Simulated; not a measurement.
# Relaxation around an Al interstitial in AlGaN₂

An Al interstitial in AlGaN₂, a crystal with space group P3m1: neutral, in a supercell of 73 atoms whose total spin moment was set to 1 μB. The atoms were relaxed with PBEsol.

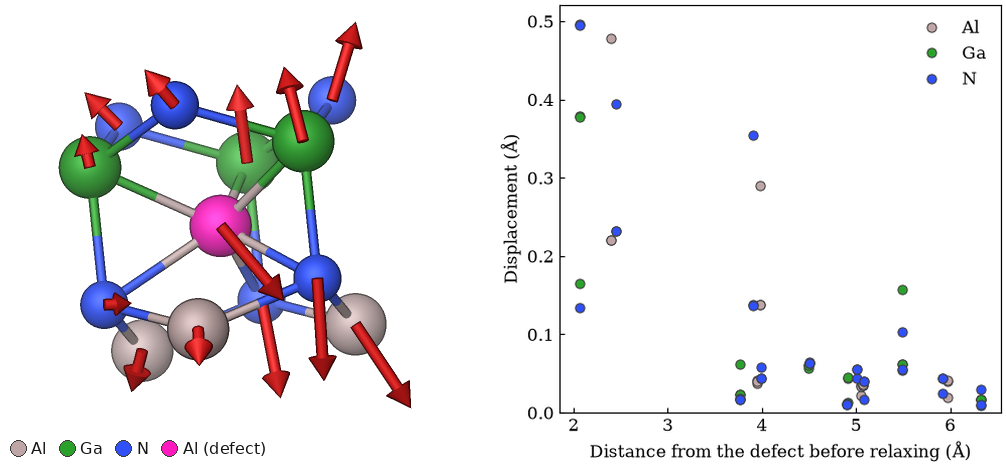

Left: the surroundings of the defect before relaxing, with arrows 3 times as long as the displacements. Right: how far each other atom moves.

The nearest neighbours of the Al atom are three N and three Ga. Some of them move toward it and others away: N from 2.06 Å to 1.92–2.04 Å; Ga from 2.07 Å to 2.36–2.61 Å. Most of their motion is sideways. Three Al from farther out come as near as that, 2.38–2.49 Å away. Al itself leaves the site's centre by 0.47 Å. The largest displacement of another atom is 0.50 Å; beyond 4.7 Å, half the shortest distance between a defect and its periodic image, no atom moves by more than 0.16 Å.

Run time: 5 min on 4 threads of Arm Neoverse V1, shared host (relaxation of atoms, PBEsol, spin-polarised, Al19Ga18N36, 73 atoms, k-mesh 1×1×1, cutoff 420 eV).
